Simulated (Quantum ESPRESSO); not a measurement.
# NaF (Villiaumite): vibrational entropy S against temperature, fitted and tested on a withheld row

System: NaF (Villiaumite), 1 Na and 1 F in the cell, space group Fm-3m. Cell as run: a = 3.184, b = 3.184, c = 3.184 Å, angles 60.0, 60.0, 60.0°, 2 atoms. From the study “NaF (Villiaumite): phonons by linear response”.

Method: DFT LDA, scalar-relativistic, plane waves, PseudoDojo norm-conserving pseudopotentials (Quantum ESPRESSO 7.5). Settings shared by all rows: cutoff 88 Ry, 8×8×8 k-mesh, fixed occupations, 4×4×4 q-mesh, acoustic sum rule “simple”, DOS mesh 17×17×17. These are harmonic frequencies at zero temperature: anharmonic shifts and linewidths and thermal expansion are left out.

Harmonic thermodynamic functions per atom, summed over the density of states scaled to three modes an atom; melting is ignored.

The table, with one value held back:

| temperature (K) | vibrational entropy S (J/mol-atom/K) |
| --- | --- |
| 0 | 0.00 |
| 50 | 0.78 |
| 100 | 4.95 |
| 200 | 15.58 |
| 300 | 24.07 |
| 400 | 30.64 |
| 500 | 35.91 |
| 600 | 40.30 |
| 700 | ? |
| 800 | 47.32 |
| 900 | 50.21 |
| 1000 | 52.81 |

Q: Choose a law, fit it, and give the withheld vibrational entropy S (temperature = 700 K).

**Law.** At high temperature the harmonic entropy is S = 3R [ln(T/θ₀) + 1] + b/T², with kθ₀ the geometric mean of ħω, so S − 3R ln T is a straight line in 1/T² (3R = 24.943 J/(mol K), T in K). Only rows from 300 K up are used. In symbols, S − 3R ln T = c0 + c1 (10⁴/T²), with vibrational entropy S in J/mol-atom/K.

**Fit.** Least squares on 7 rows: the means are 0.0399084 for 10⁴/T² and -119.107 for S − 3R ln T; the sums about the means are Sxx = 0.00797109 and Sxy = 0.102027. So c1 = Sxy/Sxx = 12.7997 and c0 = -119.107 − c1 × 0.0399084 = -119.618.

| temperature (K) | 10⁴/T² | S − 3R ln T | computed | fit | computed − fit |
| --- | --- | --- | --- | --- | --- |
| 300 | 0.11111 | -118.2017 | 24.07 | 24.076 | -0.006 |
| 400 | 0.0625 | -118.8075 | 30.64 | 30.629 | 0.011 |
| 500 | 0.04 | -119.1035 | 35.91 | 35.907 | 0.003 |
| 600 | 0.027778 | -119.2612 | 40.30 | 40.299 | 0.001 |
| 800 | 0.015625 | -119.4169 | 47.32 | 47.319 | 0.001 |
| 900 | 0.012346 | -119.4649 | 50.21 | 50.215 | -0.005 |
| 1000 | 0.01 | -119.4929 | 52.81 | 52.813 | -0.003 |

The intercept is 3R (1 − ln θ₀), so θ₀ = exp(1 − c0/3R) = 329 K, or 229 cm⁻¹.

**Prediction.** At temperature = 700 K, 10⁴/T² = 0.020408, the fit gives S − 3R ln T = -119.3568, so the law predicts 44.049 J/mol-atom/K. The computed value is 44.05 J/mol-atom/K, within one unit of its last digit of the prediction. The row lies between fitted rows, so this is an interpolation.

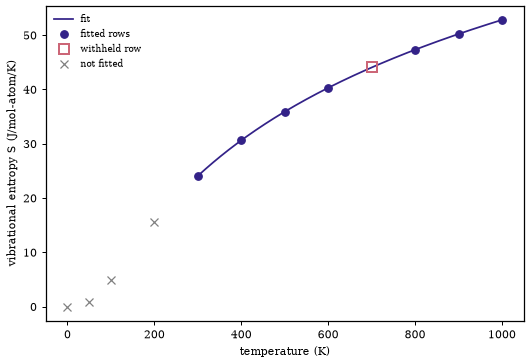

The rows, the fitted law and the withheld row.

Measured cost of this study's runs, whether or not they are used above (LDA, NaF, 2 atoms, k-mesh 8×8×8, cutoff 88 Ry), on shared hosts:

| program | run | q-mesh | hardware | wall time |
| --- | --- | --- | --- | --- |
| Quantum ESPRESSO's pw.x | SCF | – | 4 MPI ranks of Arm Neoverse V1 | 3.3 s |
| Quantum ESPRESSO's ph.x | phonons by linear response | 4×4×4 | 4 MPI ranks of Arm Neoverse V1 | 19 min |
| Quantum ESPRESSO's matdyn.x | phonon density of states | 4×4×4 | 1 thread of Arm Neoverse V1 | 5.7 s |

Each time is that of one step. Some steps read the files of earlier runs, which need not all be listed here.

[Hosts, paths, dates, database ids (printed as entryN), source tags and the programs' standing remarks are cut or masked in the printed files.]
